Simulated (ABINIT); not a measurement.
**G0W0 calculation, with input and output: SnSeS (part 1 of 3)**

The run: G0W0 calculation of SnSeS (P3m1, 3 atoms in the cell). Method and program: Kohn-Sham DFT of a periodic cell, LDA, PseudoDojo NC SR LDA v0.4.1 standard, G0W0, no spin polarisation (ABINIT 10.8.3).

The structure derives from a Materials Project entry.

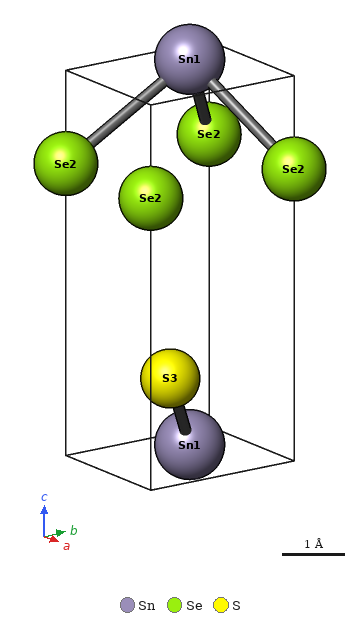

Figure 1. The structure as given in the input (ball-and-stick view of the cell of the calculation, seen slightly off an axis; atoms are numbered from 1 in the order of the input). An atom can appear more than once, as a periodic image. Near neighbours in the periodic cell (some may lie outside the picture): Sn has 3 S at 2.61 Å and 3 Se at 2.69 Å; Se has 3 Sn at 2.69 Å; S has 3 Sn at 2.61 Å.

Input
```
# Datasets
ndtset 4

# Pseudopotentials
pp_dirpath "./"
pseudos "Sn.upf, Se.upf, S.upf"

# Structure
acell 7.105753295 7.1057532949 12.0262643192
rprim
     1.0000000000     0.0000000000     0.0000000000
    -0.5000000000     0.8660254038     0.0000000000
     0.0000000000     0.0000000000     1.0000000000
ntypat 3
znucl 50 34 16
natom 3
typat 1 2 3
xred
            1/3            2/3   0.0076460600
            0.0            0.0   0.7577104000
            2/3            1/3   0.2346445400

# Plane-wave basis
ecut 40.0

# k points
kptopt 1
ngkpt 5 5 2
nshiftk 1
shiftk 0.0 0.0 0.0
istwfk *1

# Exchange and correlation
ixc 7

# Bands and occupations
occopt 1

# SCF cycle
nstep 80
diemac 6.0

# Output
iomode 3
prteig 0
prtebands 0

# Dataset 1: ground state
nband1 18
tolvrs1 1.0e-12
prtden1 1
prtwf1 0

# Dataset 2: empty bands at fixed density
iscf2 -2
getden2 1
nband2 140
nbdbuf2 12
tolwfr2 1.0e-12
nstep2 120
prtden2 0

# Dataset 3: screening
optdriver3 3
getwfk3 2
nband3 128
ecuteps3 6.5
ecutwfn3 24.0
inclvkb3 2
ppmodel3 1
gwcomp3 1
gwencomp3 2.0

# Dataset 4: self-energy
optdriver4 4
getwfk4 2
nband4 128
ecuteps4 6.5
ecutsigx4 40.0
ecutwfn4 40.0
symsigma4 1
getscr4 3
ppmodel4 1
gw_qprange4 0
gwcomp4 1
gwencomp4 2.0
```

Hardware: 4 threads of Intel Xeon @ 2.90GHz (Ice Lake), 32 GiB of memory available, shared host.

Launch command:
```bash
mpirun --bind-to none -np 4 abinit run.abi > log 2>&1
```

Log
```
.Version 10.8.3 of ABINIT
 DATASET    1 : space group P3 m 1 (#156); Bravais hP (primitive hexag.)
================================================================================
 Values of the parameters that define the memory need for DATASET  1.
     intxc =       0    ionmov =       0      iscf =       7    lmnmax =       6
     lnmax =       6     mgfft =      72  mpssoang =       3    mqgrid =    3424
     natom =       3  nloc_mem =       1    nspden =       1   nspinor =       1
    nsppol =       1      nsym =       6    n1xccc =    2501    ntypat =       3
    occopt =       1   xclevel =       1
       mpw =        6374          nfft =      145800          nkpt =          10
================================================================================
================================================================================

 DATASET    2 : space group P3 m 1 (#156); Bravais hP (primitive hexag.)
================================================================================
 Values of the parameters that define the memory need for DATASET  2.
     intxc =       0    ionmov =       0      iscf =      -2    lmnmax =       6
     lnmax =       6     mgfft =      72  mpssoang =       3    mqgrid =    3424
     natom =       3  nloc_mem =       1    nspden =       1   nspinor =       1
    nsppol =       1      nsym =       6    n1xccc =    2501    ntypat =       3
    occopt =       1   xclevel =       1
       mpw =        6374          nfft =      145800          nkpt =          10
================================================================================
================================================================================

 DATASET    3 : space group P3 m 1 (#156); Bravais hP (primitive hexag.)
================================================================================
 Values of the parameters that define the memory need for DATASET  3.
     intxc =       0    ionmov =       0      iscf =       7    lmnmax =       6
     lnmax =       6     mgfft =      54  mpssoang =       3    mqgrid =    3001
     natom =       3  nloc_mem =       1    nspden =       1   nspinor =       1
    nsppol =       1      nsym =       6    n1xccc =    2501    ntypat =       3
    occopt =       1   xclevel =       1
       mpw =        2972          nfft =       55296          nkpt =          10
================================================================================
================================================================================

 DATASET    4 : space group P3 m 1 (#156); Bravais hP (primitive hexag.)
================================================================================
 Values of the parameters that define the memory need for DATASET  4.
     intxc =       0    ionmov =       0      iscf =       7    lmnmax =       6
     lnmax =       6     mgfft =      72  mpssoang =       3    mqgrid =    3424
     natom =       3  nloc_mem =       1    nspden =       1   nspinor =       1
    nsppol =       1      nsym =       6    n1xccc =    2501    ntypat =       3
    occopt =       1   xclevel =       1
       mpw =        6374          nfft =      145800          nkpt =          10
================================================================================
================================================================================

--------------------------------------------------------------------------------
------------- Echo of variables that govern the present computation ------------
--------------------------------------------------------------------------------
 -outvars: echo values of preprocessed input variables --------
            acell      7.1057532950E+00  7.1057532949E+00  1.2026264319E+01 Bohr
              amu      1.18710000E+02  7.89600000E+01  3.20660000E+01
           diemac      6.00000000E+00
             ecut1     4.00000000E+01 Hartree
             ecut2     4.00000000E+01 Hartree
             ecut3     2.40000000E+01 Hartree
             ecut4     4.00000000E+01 Hartree
          ecuteps1     0.00000000E+00 Hartree
          ecuteps2     0.00000000E+00 Hartree
          ecuteps3     6.50000000E+00 Hartree
          ecuteps4     6.50000000E+00 Hartree
         ecutsigx1     0.00000000E+00 Hartree
         ecutsigx2     0.00000000E+00 Hartree
         ecutsigx3     0.00000000E+00 Hartree
         ecutsigx4     4.00000000E+01 Hartree
          ecutwfn1     0.00000000E+00 Hartree
          ecutwfn2     0.00000000E+00 Hartree
          ecutwfn3     2.40000000E+01 Hartree
          ecutwfn4     4.00000000E+01 Hartree
           getden1          0
           getden2          1
           getden3          0
           getden4          0
           getscr1          0
           getscr2          0
           getscr3          0
           getscr4          3
           getwfk1          0
           getwfk2          0
           getwfk3          2
           getwfk4          2
           gwcomp1          0
           gwcomp2          0
           gwcomp3          1
           gwcomp4          1
             iscf1          7
             iscf2         -2
             iscf3          7
             iscf4          7
              ixc           7
           jdtset        1    2    3    4
         kptrlatt        5    0    0      0    5    0      0    0    2
          kptrlen      2.40525286E+01
            natom           3
            nband1         18
            nband2        140
            nband3        128
            nband4        128
           nbdbuf1          0
           nbdbuf2         12
           nbdbuf3          0
           nbdbuf4          0
           ndtset           4
            ngfft1         45      45      72
            ngfft2         45      45      72
            ngfft3         32      32      54
            ngfft4         45      45      72
             nkpt          10
           npweps1          0
           npweps2          0
           npweps3        403
           npweps4        403
          npwsigx1          0
          npwsigx2          0
          npwsigx3          0
          npwsigx4       6365
            nstep1         80
            nstep2        120
            nstep3         80
            nstep4         80
             nsym           6
           ntypat           3
        optdriver1          0
        optdriver2          0
        optdriver3          3
        optdriver4          4
           prtden1          1
           prtden2          0
           prtden3          1
           prtden4          1
        prtebands           0
           prteig           0
            prtwf1          0
            prtwf2          1
            prtwf3          1
            prtwf4          1
            rprim      1.0000000000E+00  0.0000000000E+00  0.0000000000E+00
                      -5.0000000000E-01  8.6602540380E-01  0.0000000000E+00
                       0.0000000000E+00  0.0000000000E+00  1.0000000000E+00
          spgroup         156
           tolvrs1     1.00000000E-12
           tolvrs2     0.00000000E+00
           tolvrs3     0.00000000E+00
           tolvrs4     0.00000000E+00
           tolwfr1     0.00000000E+00
           tolwfr2     1.00000000E-12
           tolwfr3     0.00000000E+00
           tolwfr4     0.00000000E+00
            typat      1  2  3
           xangst      1.7639041834E-11  2.1709540454E+00  4.8659717035E-02
                       0.0000000000E+00  0.0000000000E+00  4.8220879327E+00
                       1.8801013537E+00  1.0854770227E+00  1.4932837200E+00
            xcart      3.3332958190E-11  4.1025085777E+00  9.1953538560E-02
                       0.0000000000E+00  0.0000000000E+00  9.1124255478E+00
                       3.5528766475E+00  2.0512542888E+00  2.8218972591E+00
             xred      3.3333333333E-01  6.6666666667E-01  7.6460600000E-03
                       0.0000000000E+00  0.0000000000E+00  7.5771040000E-01
                       6.6666666667E-01  3.3333333333E-01  2.3464454000E-01
            znucl       50.00000   34.00000   16.00000

================================================================================

 chkinp: Checking input parameters for consistency, jdtset=   1.

 chkinp: Checking input parameters for consistency, jdtset=   2.

 chkinp: Checking input parameters for consistency, jdtset=   3.

 chkinp: Checking input parameters for consistency, jdtset=   4.

================================================================================
== DATASET  1 ==================================================================

--- !DatasetInfo
iteration_state: {dtset: 1, }
dimensions: {natom: 3, nkpt: 10, mband: 18, nsppol: 1, nspinor: 1, nspden: 1, mpw: 6374, }
cutoff_energies: {ecut:  40.0, pawecutdg:  -1.0, }
electrons: {nelect:   3.60000000E+01, charge:   0.00000000E+00, occopt:   1.00000000E+00, tsmear:   1.00000000E-02, }
meta: {optdriver: 0, ionmov: 0, optcell: 0, iscf: 7, paral_kgb: 0, }
...

 Exchange-correlation functional for the present dataset will be:
  LDA: Perdew-Wang 92 LSD fit to Ceperley-Alder data - ixc=7
  J.P.Perdew and Y.Wang, PRB 45, 13244 (1992)

 Real(R)+Recip(G) space primitive vectors, cartesian coordinates (Bohr,Bohr^-1):
 R(1)=  7.1057533  0.0000000  0.0000000  G(1)=  0.1407310  0.0812511  0.0000000
 R(2)= -3.5528766  6.1537629  0.0000000  G(2)=  0.0000000  0.1625022  0.0000000
 R(3)=  0.0000000  0.0000000 12.0262643  G(3)=  0.0000000  0.0000000  0.0831513
 Unit cell volume ucvol=  5.2587391E+02 bohr^3
 Angles (23,13,12)=  9.00000000E+01  9.00000000E+01  1.20000000E+02 degrees

 getcut: wavevector=  0.0000  0.0000  0.0000  ngfft=  45  45  72
         ecut(hartree)=     40.000   => boxcut(ratio)=   2.10284

--- Pseudopotential description ------------------------------------------------
- pspini: atom type   1  psp file is ./Sn.upf
  50.00000  14.00000  180309                  znucl, zion, pspdat
12 -1012 2 -1 1608                            pspcod,pspxc,lmax,lloc,mmax
     nproj     2     2     2

- pspini: atom type   2  psp file is ./Se.upf
  34.00000  16.00000  180309                  znucl, zion, pspdat
12 -1012 2 -1 1198                            pspcod,pspxc,lmax,lloc,mmax
     nproj     2     2     2

- pspini: atom type   3  psp file is ./S.upf
  16.00000   6.00000  180309                  znucl, zion, pspdat
12 -1012 2 -1 1132                            pspcod,pspxc,lmax,lloc,mmax
     nproj     2     2     2

   2.50215551E+03                                ecore*ucvol(ha*bohr**3)
--------------------------------------------------------------------------------

================================================================================

--- !BeginCycle
iteration_state: {dtset: 1, }
solver: {iscf: 7, nstep: 80, nline: 4, wfoptalg: 0, }
tolerances: {tolvrs: 1.00E-12, }
...

     iter   Etot(hartree)      deltaE(h)  residm     vres2
 ETOT  1  -206.62639744525    -2.066E+02 9.858E-01 9.829E+02
 ETOT  2  -210.69831234750    -4.072E+00 7.595E-03 2.014E+03
 ETOT  3  -210.83439747363    -1.361E-01 2.053E-03 1.802E+02
 ETOT  4  -210.84554859210    -1.115E-02 2.971E-04 1.101E+02
 ETOT  5  -210.85217081635    -6.622E-03 7.261E-05 1.238E+01
 ETOT  6  -210.85347153250    -1.301E-03 2.803E-05 3.114E-01
 ETOT  7  -210.85350774938    -3.622E-05 2.515E-06 1.989E-02
 ETOT  8  -210.85351053797    -2.789E-06 4.182E-07 5.204E-03
 ETOT  9  -210.85351089619    -3.582E-07 6.356E-08 3.013E-05
 ETOT 10  -210.85351091390    -1.771E-08 1.392E-08 1.684E-05
 ETOT 11  -210.85351091720    -3.303E-09 1.844E-09 1.908E-06
 ETOT 12  -210.85351091773    -5.286E-10 6.378E-10 1.622E-07
 ETOT 13  -210.85351091781    -8.097E-11 4.927E-11 9.549E-08
 ETOT 14  -210.85351091784    -2.638E-11 2.479E-11 2.043E-10
 ETOT 15  -210.85351091784    -3.610E-12 1.730E-12 1.465E-09
 ETOT 16  -210.85351091784     3.894E-12 9.993E-13 5.905E-12
 ETOT 17  -210.85351091784    -1.563E-12 9.803E-14 1.169E-10
 ETOT 18  -210.85351091784     2.558E-13 5.498E-14 1.853E-13

 At SCF step   18       vres2   =  1.85E-13 < tolvrs=  1.00E-12 =>converged.

 Cartesian components of stress tensor (hartree/bohr^3)
  sigma(1 1)=  7.69529907E-05  sigma(3 2)=  0.00000000E+00
  sigma(2 2)=  7.69529906E-05  sigma(3 1)=  0.00000000E+00
  sigma(3 3)=  7.00285179E-05  sigma(2 1)= -7.41416377E-14
```

The ABINIT run behind this (3 atoms in its input) needed 7.2 min of wall time on 4 MPI ranks of Intel Xeon Platinum 8375C (Ice Lake). The machine was shared, so the time is rough.
